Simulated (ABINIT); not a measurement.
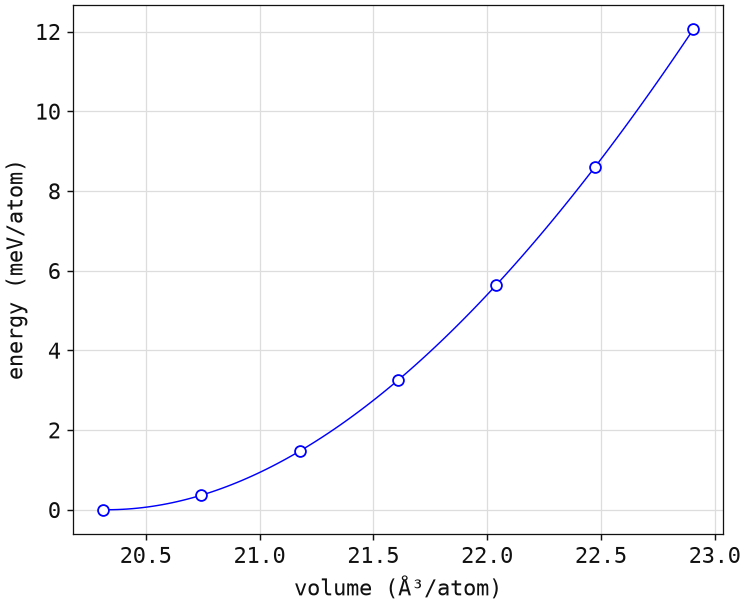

The plot gives the computed energy against volume for Li, space group Im-3m (No. 229).

The given structure:
```yaml
crystal:
  lattice:
    - [-1.75465, 1.75465, 1.75465]
    - [1.75465, -1.75465, 1.75465]
    - [1.75465, 1.75465, -1.75465]
  atoms:
    - { symbol: Li, position: [0.00000, 0.00000, 0.00000] }
```

Computed with ABINIT 10.8.3: plane-wave DFT, no spin polarisation; energies at scaled volumes of the given cell, shape and fractions fixed, counted from the fit's minimum, third-order Birch-Murnaghan fit. Level: PBEsol.

```tsv
setting	value
k mesh	11×11×11
occupations	Fermi–Dirac
smearing width	0.05 eV
potentials	JTH PAW PBE v2.0
wave cutoff	353.7 eV
program settings	ecut fine grid 707.496 eV
```

From this curve and the settings, what does the calculation give for the pressure at the same points?

The pressure falls from −0.33 GPa at volume 20.31 Å³/atom to −1.66 GPa at 22.91 Å³/atom.

```json
{"volume (Å³/atom)": "20.31", "pressure (GPa)": "-0.33"}
{"volume (Å³/atom)": "20.74", "pressure (GPa)": "-0.60"}
{"volume (Å³/atom)": "21.18", "pressure (GPa)": "-0.85"}
{"volume (Å³/atom)": "21.61", "pressure (GPa)": "-1.08"}
{"volume (Å³/atom)": "22.04", "pressure (GPa)": "-1.29"}
{"volume (Å³/atom)": "22.47", "pressure (GPa)": "-1.48"}
{"volume (Å³/atom)": "22.91", "pressure (GPa)": "-1.66"}
```

Limits of the calculation: the fit and the printed pressures don't fully agree, or the minimum lies near the end of the range; pressures at fixed basis lie under the slope of the energies.

Cost: the PBEsol equation of state behind this took 24 s of wall time on one thread of Arm Neoverse V1. Command: `abinit run.abi > log 2>&1`. The host was shared with other jobs, which can slow a run.
